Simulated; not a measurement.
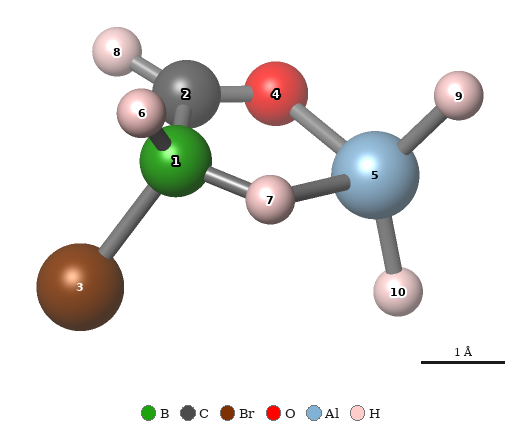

Figure 1. The structure as given in the input (ball-and-stick view, seen at a tilt; atoms are numbered from 1 in the order of the input). Sticks mark near contacts.

Run report: CH5AlBBrO, molecular dynamics (part 1 of 2)

- system: CH5AlBBrO
- method: UKS revPBE-d4/6-31G*

The geometry comes from this level: PBE0-D4/def2-TZVP. Figures and captions count atoms from 1; the log counts them from 0 in places.

## Input file
```yaml
crystal:
  periodic: [false, false, false]
  atoms:
    - {symbol: B, position_ang: [-0.070345, -0.483821, 1.027645]}
    - {symbol: C, position_ang: [-1.079885, -0.541645, -0.178735]}
    - {symbol: Br, position_ang: [0.764732, -2.307386, 0.879730]}
    - {symbol: O, position_ang: [-0.862091, 0.124879, -1.218415]}
    - {symbol: Al, position_ang: [0.698398, 1.095825, -0.890373]}
    - {symbol: H, position_ang: [-0.509410, -0.228792, 2.110447]}
    - {symbol: H, position_ang: [0.825511, 0.384616, 0.769229]}
    - {symbol: H, position_ang: [-1.957059, -1.202027, -0.207128]}
    - {symbol: H, position_ang: [0.351470, 2.607389, -0.612336]}
    - {symbol: H, position_ang: [1.921779, 0.499863, -1.677165]}
basis:
  gaussian: {orbitals: "6-31G*"}
magnetization: {spin_polarized: true, initial_magnetization: 0}
hamiltonian: {xc: {name: revPBE}, dispersion: d4}
md: {timestep: 0.5 fs, n_steps: 20, ensemble: nvt_nose_hoover, temperature: 300, initial_velocities: maxwell_boltzmann, seed: 810}
```

Run on 4 threads of Arm Neoverse V1, 23 GiB of memory available, shared host.

Launch command:
```bash
dft run in.yaml --threads 4 --pin off --events-out ev --progress --plain --max-ram 10444MiB
```

## Log
```
Functional definition: revPBE
  name "revPBE"
  cite "Zhang & Yang, Phys. Rev. Lett. 80, 890 (1998) doi:10.1103/PhysRevLett.80.890"
  cite "Perdew, Burke & Ernzerhof, Phys. Rev. Lett. 77, 3865 (1996) doi:10.1103/PhysRevLett.77.3865"
  parameter kappa = 1.245
  parameter beta = 0.06672455060314922
  exchange = pbe_x(kappa = kappa, mu = beta*pi^2/3)
  correlation = pbe_c(beta = beta)
1225 factors; their error is unknown
mean field evaluation 1: about -80464.7264 eV, gradient 3.0e1 eV
mean field evaluation 2: about -80454.5156 eV, gradient 5.9e1 eV
mean field evaluation 4: about -80468.7930 eV, gradient 4.8e0 eV
mean field evaluation 8: about -80468.8627 eV, gradient 1.8e-1 eV
mean field evaluation 16: about -80468.8629 eV, gradient 5.3e-6 eV
mean field -80468.86285539 eV, -2957.1761661815 hartree, gradient 5.5e-6 eV, S^2 0.000000; 0 other end points of the search recorded, 0 dependent functions left out
the calculation of the forces begins
reference -80468.86291148 eV, -2957.1761682424 hartree; 36, 36 occupied and 73, 73 virtual orbitals, 1225 factors
md step     0: t =     0.00 fs  T =   300.0 K  F+E_penalty+E_count = -80469.58029439 eV  E_kin = 0.310224 eV  conserved = -80469.27007039 eV  (31 SCF iters)
these checks for a lower state are left out or cut short: starts, cluster_reference, orbital_swaps, neighbouring_geometries, increment
1225 factors; their error is unknown
mean field -80468.86960563 eV, -2957.1764142480 hartree, gradient 1.2e-5 eV, S^2 0.000000; 0 other end points of the search recorded, 0 dependent functions left out
[... from here on the field's lines of each further geometry are left out, up to the last ...]
md step     1: t =     0.50 fs  T =   305.8 K  F+E_penalty+E_count = -80469.58630525 eV  E_kin = 0.316238 eV  conserved = -80469.27006765 eV  (34 SCF iters, 3 dispersion substeps)
md step     2: t =     1.00 fs  T =   309.2 K  F+E_penalty+E_count = -80469.58977722 eV  E_kin = 0.319715 eV  conserved = -80469.27006152 eV  (35 SCF iters, 3 dispersion substeps)
md step     3: t =     1.50 fs  T =   310.2 K  F+E_penalty+E_count = -80469.59078808 eV  E_kin = 0.320732 eV  conserved = -80469.27005475 eV  (35 SCF iters, 3 dispersion substeps)
md step     4: t =     2.00 fs  T =   308.9 K  F+E_penalty+E_count = -80469.58942903 eV  E_kin = 0.319378 eV  conserved = -80469.27004835 eV  (34 SCF iters, 3 dispersion substeps)
md step     5: t =     2.50 fs  T =   305.3 K  F+E_penalty+E_count = -80469.58579026 eV  E_kin = 0.315745 eV  conserved = -80469.27004097 eV  (34 SCF iters, 3 dispersion substeps)
md step     6: t =     3.00 fs  T =   299.7 K  F+E_penalty+E_count = -80469.57998184 eV  E_kin = 0.309946 eV  conserved = -80469.27002966 eV  (35 SCF iters, 3 dispersion substeps)
md step     7: t =     3.50 fs  T =   292.2 K  F+E_penalty+E_count = -80469.57217489 eV  E_kin = 0.302154 eV  conserved = -80469.27001234 eV  (35 SCF iters, 3 dispersion substeps)
md step     8: t =     4.00 fs  T =   283.0 K  F+E_penalty+E_count = -80469.56263818 eV  E_kin = 0.292641 eV  conserved = -80469.26998777 eV  (35 SCF iters, 3 dispersion substeps)
md step     9: t =     4.50 fs  T =   272.5 K  F+E_penalty+E_count = -80469.55175627 eV  E_kin = 0.281789 eV  conserved = -80469.26995669 eV  (35 SCF iters, 3 dispersion substeps)
md step    10: t =     5.00 fs  T =   261.2 K  F+E_penalty+E_count = -80469.54001699 eV  E_kin = 0.270086 eV  conserved = -80469.26992133 eV  (35 SCF iters, 3 dispersion substeps)
md step    11: t =     5.50 fs  T =   249.6 K  F+E_penalty+E_count = -80469.52797199 eV  E_kin = 0.258079 eV  conserved = -80469.26988586 eV  (35 SCF iters, 3 dispersion substeps)
md step    12: t =     6.00 fs  T =   238.2 K  F+E_penalty+E_count = -80469.51617568 eV  E_kin = 0.246319 eV  conserved = -80469.26985416 eV  (35 SCF iters, 3 dispersion substeps)
md step    13: t =     6.50 fs  T =   227.5 K  F+E_penalty+E_count = -80469.50512083 eV  E_kin = 0.235295 eV  conserved = -80469.26982987 eV  (28 SCF iters, 3 dispersion substeps)
md step    14: t =     7.00 fs  T =   218.0 K  F+E_penalty+E_count = -80469.49518135 eV  E_kin = 0.225379 eV  conserved = -80469.26981548 eV  (28 SCF iters, 3 dispersion substeps)
md step    15: t =     7.50 fs  T =   209.6 K  F+E_penalty+E_count = -80469.48657547 eV  E_kin = 0.216788 eV  conserved = -80469.26981186 eV  (28 SCF iters, 3 dispersion substeps)
md step    16: t =     8.00 fs  T =   202.7 K  F+E_penalty+E_count = -80469.47935587 eV  E_kin = 0.209578 eV  conserved = -80469.26981733 eV  (28 SCF iters, 3 dispersion substeps)
md step    17: t =     8.50 fs  T =   196.9 K  F+E_penalty+E_count = -80469.47343152 eV  E_kin = 0.203659 eV  conserved = -80469.26982925 eV  (28 SCF iters, 3 dispersion substeps)
md step    18: t =     9.00 fs  T =   192.3 K  F+E_penalty+E_count = -80469.46861281 eV  E_kin = 0.198846 eV  conserved = -80469.26984388 eV  (28 SCF iters, 3 dispersion substeps)
md step    19: t =     9.50 fs  T =   188.5 K  F+E_penalty+E_count = -80469.46467284 eV  E_kin = 0.194916 eV  conserved = -80469.26985704 eV  (31 SCF iters, 3 dispersion substeps)
the calculation of the forces begins
reference -80468.76307581 eV, -2957.1724993494 hartree; 36, 36 occupied and 73, 73 virtual orbitals, 1225 factors
1225 factors; their error is unknown
mean field -80468.76301953 eV, -2957.1724972811 hartree, gradient 2.5e-5 eV, S^2 0.000000; 1 other end points of the search recorded, 0 dependent functions left out
the calculation of the forces begins
reference -80468.76307581 eV, -2957.1724993494 hartree; 36, 36 occupied and 73, 73 virtual orbitals, 1225 factors
md step    20: t =    10.00 fs  T =   185.4 K  F+E_penalty+E_count = -80469.46141111 eV  E_kin = 0.191673 eV  conserved = -80469.26986543 eV  (32 SCF iters, 3 dispersion substeps)
```

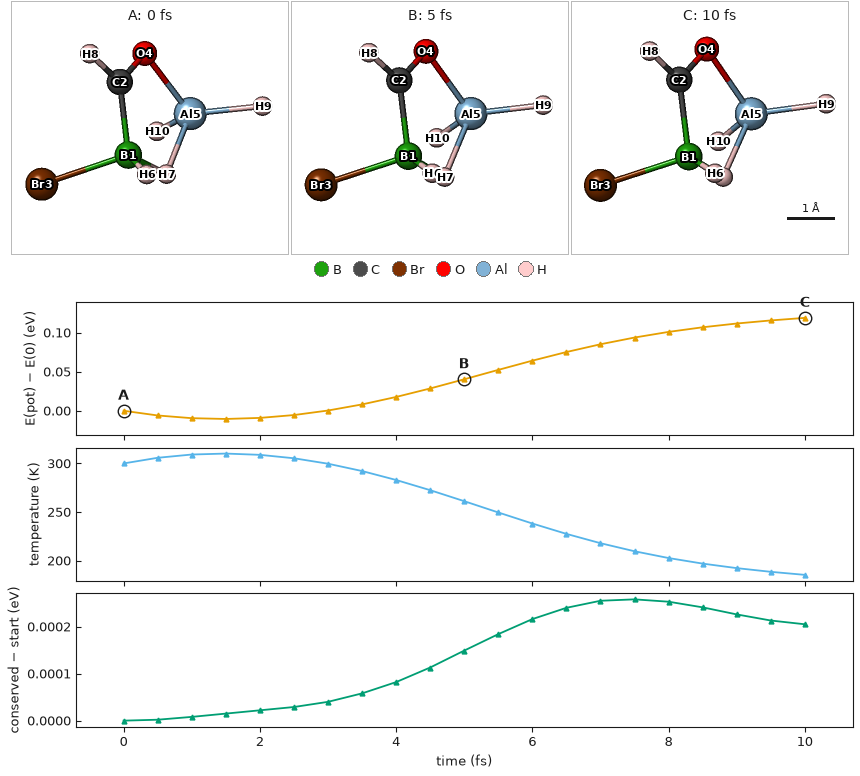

Figure 2. Frames of the molecular dynamics (ball-and-stick, seen at a tilt) above the curves, on which the letters mark them. The trajectory kept here has 21 frames over 10 fs. The temperature starts at 300 K, ranges from 185 to 310 K and averages 215 K over the second half. The potential energy ends 0.119 eV above its first value. The conserved quantity stays within 0.00026 eV. After an unweighted best fit of the last frame on the first, the root-mean-square displacement is 0.10 Å, and H10 has moved furthest (0.17 Å).

```
Total energy: -80469.46146739 eV, -2957.1981647666 hartree
Atom 0 at    -0.048834    -0.471226     1.051357 Å, force    -0.696070     0.216293    -0.898889 eV/Å
Atom 1 at    -1.132017    -0.544562    -0.198707 Å, force     1.325228     1.396704    -0.551893 eV/Å
Atom 2 at     0.777693    -2.331624     0.893803 Å, force    -0.203104     0.068309     0.185402 eV/Å
Atom 3 at    -0.928910     0.179948    -1.281805 Å, force    -0.127743    -1.176033     1.531354 eV/Å
Atom 4 at     0.708353     1.122533    -0.897027 Å, force    -0.045987     0.293251     0.163809 eV/Å
Atom 5 at    -0.515934    -0.045065     2.095601 Å, force     0.162924    -0.436375    -0.080320 eV/Å
Atom 6 at     0.921977     0.323307     0.750829 Å, force    -0.310774     0.100823    -0.103723 eV/Å
Atom 7 at    -2.024923    -1.196134    -0.219485 Å, force     0.003674    -0.025291    -0.092642 eV/Å
Atom 8 at     0.356478     2.697278    -0.684731 Å, force     0.049571    -0.420481    -0.008054 eV/Å
Atom 9 at     2.051897     0.513788    -1.506791 Å, force    -0.157719    -0.017199    -0.145044 eV/Å
Dipole moment:    -0.346216     0.209047    -0.161147 e Å
```

## Trajectory as extended XYZ (Å, eV, eV/Å), 21 frames, from step=0 to step=20
```
10
Properties=species:S:1:pos:R:3:forces:R:3 step=0 time_fs=0.0 energy=-80469.58029 temperature=300.0
B    -0.0703   -0.4838    1.0276    0.0190   0.1034   0.1542
C    -1.0799   -0.5416   -0.1787   -0.2103  -0.7052   1.2450
Br    0.7647   -2.3074    0.8797    0.1614  -0.3848  -0.0179
O    -0.8621    0.1249   -1.2184   -0.2450   0.6124  -1.6481
Al    0.6984    1.0958   -0.8904    0.4201   0.2842   0.0885
H    -0.5094   -0.2288    2.1104   -0.0816   0.0726   0.2385
H     0.8255    0.3846    0.7692    0.1204   0.1163   0.0346
H    -1.9571   -1.2020   -0.2071   -0.3025  -0.2265  -0.0178
H     0.3515    2.6074   -0.6123   -0.0720   0.2421   0.0486
H     1.9218    0.4999   -1.6772    0.1905  -0.1144  -0.1255
10
Properties=species:S:1:pos:R:3:forces:R:3 step=1 time_fs=0.5 energy=-80469.58631 temperature=305.8
B    -0.0686   -0.4837    1.0297   -0.0318   0.1074  -0.0248
C    -1.0835   -0.5419   -0.1812   -0.0206  -0.5843   1.2790
Br    0.7654   -2.3085    0.8804    0.1383  -0.3672  -0.0009
O    -0.8648    0.1279   -1.2210   -0.2763   0.5177  -1.5307
Al    0.6983    1.0973   -0.8907    0.5143   0.1389   0.0470
H    -0.5102   -0.2159    2.1061   -0.0929   0.0522   0.2961
H     0.8336    0.3798    0.7703    0.0880   0.1182   0.0067
H    -1.9601   -1.2026   -0.2035   -0.3157  -0.2226  -0.0590
H     0.3542    2.6049   -0.6176   -0.0929   0.3126   0.0631
H     1.9356    0.4985   -1.6704    0.0895  -0.0729  -0.0764
10
Properties=species:S:1:pos:R:3:forces:R:3 step=2 time_fs=1.0 energy=-80469.58978 temperature=309.2
B    -0.0668   -0.4836    1.0318   -0.0811   0.1173  -0.1789
C    -1.0872   -0.5424   -0.1835    0.1448  -0.4639   1.2772
Br    0.7660   -2.3097    0.8811    0.1152  -0.3490   0.0161
O    -0.8676    0.1311   -1.2238   -0.3108   0.4073  -1.3861
Al    0.6982    1.0989   -0.8909    0.6065   0.0021   0.0068
H    -0.5113   -0.2029    2.1026   -0.0969   0.0286   0.3344
H     0.8418    0.3752    0.7715    0.0511   0.1162  -0.0195
H    -1.9639   -1.2036   -0.2001   -0.3047  -0.2016  -0.0972
H     0.3566    2.6031   -0.6227   -0.1111   0.3735   0.0754
H     1.9496    0.4969   -1.6637   -0.0130  -0.0305  -0.0281
10
Properties=species:S:1:pos:R:3:forces:R:3 step=3 time_fs=1.5 energy=-80469.59079 temperature=310.2
B    -0.0651   -0.4834    1.0339   -0.1305   0.1333  -0.3054
C    -1.0908   -0.5429   -0.1854    0.2839  -0.3465   1.2430
Br    0.7667   -2.3108    0.8818    0.0924  -0.3303   0.0329
O    -0.8705    0.1343   -1.2268   -0.3468   0.2842  -1.2183
Al    0.6981    1.1004   -0.8912    0.6924  -0.1213  -0.0301
H    -0.5125   -0.1899    2.0998   -0.0926   0.0007   0.3508
H     0.8502    0.3710    0.7725    0.0106   0.1109  -0.0434
H    -1.9685   -1.2052   -0.1969   -0.2700  -0.1640  -0.1320
H     0.3588    2.6022   -0.6277   -0.1258   0.4218   0.0851
H     1.9636    0.4953   -1.6572   -0.1136   0.0112   0.0174
10
Properties=species:S:1:pos:R:3:forces:R:3 step=4 time_fs=2.0 energy=-80469.58943 temperature=308.9
B    -0.0634   -0.4832    1.0359   -0.1808   0.1556  -0.4036
C    -1.0943   -0.5435   -0.1872    0.3974  -0.2333   1.1804
Br    0.7673   -2.3120    0.8824    0.0700  -0.3112   0.0494
O    -0.8734    0.1376   -1.2300   -0.3829   0.1517  -1.0315
Al    0.6982    1.1019   -0.8915    0.7688  -0.2272  -0.0620
H    -0.5140   -0.1768    2.0978   -0.0796  -0.0320   0.3448
H     0.8586    0.3670    0.7735   -0.0327   0.1029  -0.0651
H    -1.9736   -1.2071   -0.1940   -0.2143  -0.1122  -0.1630
H     0.3607    2.6024   -0.6324   -0.1366   0.4551   0.0919
H     1.9774    0.4937   -1.6506   -0.2092   0.0507   0.0585
10
Properties=species:S:1:pos:R:3:forces:R:3 step=5 time_fs=2.5 energy=-80469.58579 temperature=305.3
B    -0.0617   -0.4830    1.0378   -0.2326   0.1835  -0.4745
C    -1.0978   -0.5441   -0.1887    0.4877  -0.1244   1.0939
Br    0.7680   -2.3132    0.8831    0.0480  -0.2915   0.0654
O    -0.8763    0.1408   -1.2334   -0.4172   0.0132  -0.8303
Al    0.6982    1.1034   -0.8918    0.8326  -0.3125  -0.0877
H    -0.5157   -0.1638    2.0967   -0.0583  -0.0697   0.3176
H     0.8670    0.3632    0.7743   -0.0776   0.0930  -0.0841
H    -1.9793   -1.2093   -0.1915   -0.1423  -0.0500  -0.1900
H     0.3623    2.6036   -0.6369   -0.1430   0.4714   0.0956
H     1.9906    0.4922   -1.6439   -0.2973   0.0869   0.0940
```

Run time: the run behind this (10 atoms in its input) needed 54 s on 4 threads of Arm Neoverse V1. The machine was shared with other jobs. The program was a development build.
